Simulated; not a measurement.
## Single-point calculation of CH3F

The run: single-point calculation of CH3F. Method and program: RKS PBE-D4/def2-TZVPPD.

The geometry comes from this level: PBE0-D4/def2-TZVP.

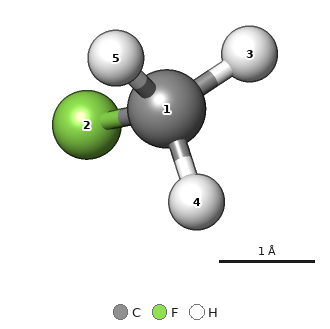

Fig. 1: The input geometry (ball-and-stick view, seen at a tilt; atoms are numbered from 1 in the order of the input). Bond lengths as drawn: C–F 1.38 Å and C–H 1.09 Å.

Input
```yaml
crystal:
  periodic: [false, false, false]
  atoms:
    - {symbol: C, position_ang: [0.050821, -0.107849, 1.517171]}
    - {symbol: F, position_ang: [0.247451, -0.929784, 0.430934]}
    - {symbol: H, position_ang: [-0.761378, -0.509851, 2.127011]}
    - {symbol: H, position_ang: [-0.209836, 0.892887, 1.165366]}
    - {symbol: H, position_ang: [0.970544, -0.066472, 2.105028]}
basis:
  gaussian: {orbitals: "def2-TZVPPD.json"}
hamiltonian: {xc: pbe, dispersion: d4}
```

Run on 4 threads of Arm Neoverse V2, 23 GiB of memory available, shared host.

Command:
```bash
dft run in.yaml --threads 4 --pin off --events-out ev --progress --plain --max-ram 9574MiB
```

Log
```
Functional definition: PBE
  name "PBE"
  cite "Perdew, Burke & Ernzerhof, Phys. Rev. Lett. 77, 3865 (1996) doi:10.1103/PhysRevLett.77.3865"
  parent pbe
  parameter kappa = 0.804
  parameter beta = 0.06672455060314922
  exchange = pbe_x(kappa = kappa, mu = beta*pi^2/3)
  correlation = pbe_c(beta = beta)
548 factors; their error is unknown
mean field evaluation 1: about -3796.2137 eV, gradient 4.2e1 eV
mean field evaluation 2: about -3793.1164 eV, gradient 5.4e1 eV
mean field evaluation 4: about -3800.0530 eV, gradient 3.8e0 eV
mean field evaluation 8: about -3800.0564 eV, gradient 4.3e-2 eV
mean field -3800.05639096 eV, -139.6494965969 hartree, gradient 4.2e-5 eV, S^2 0.000000; 0 other end points of the search recorded, 0 dependent functions left out
reference -3800.05643194 eV, -139.6494981032 hartree; 9, 9 occupied and 119, 119 virtual orbitals, 548 factors
Total energy: -3800.08505663 eV, -139.6505500411 hartree
```

Results in brief

```json
{"quantity": "outcome", "value": "converged"}
{"quantity": "total energy", "value": "−3800.0851 eV"}
{"quantity": "mean-field energy", "value": "−3800.0564 eV"}
{"quantity": "dispersion energy", "value": "−0.0286 eV"}
{"quantity": "SCF solution under orbital rotations", "value": "stable"}
{"quantity": "peak memory", "value": "0.43 GiB"}
```

Run time: the PBE-D4/def2-TZVPPD run behind this (5 atoms in its input) took 0.4 s (wall time) on 4 threads of Arm Neoverse V2. The machine was shared with other jobs. The program was a development build.
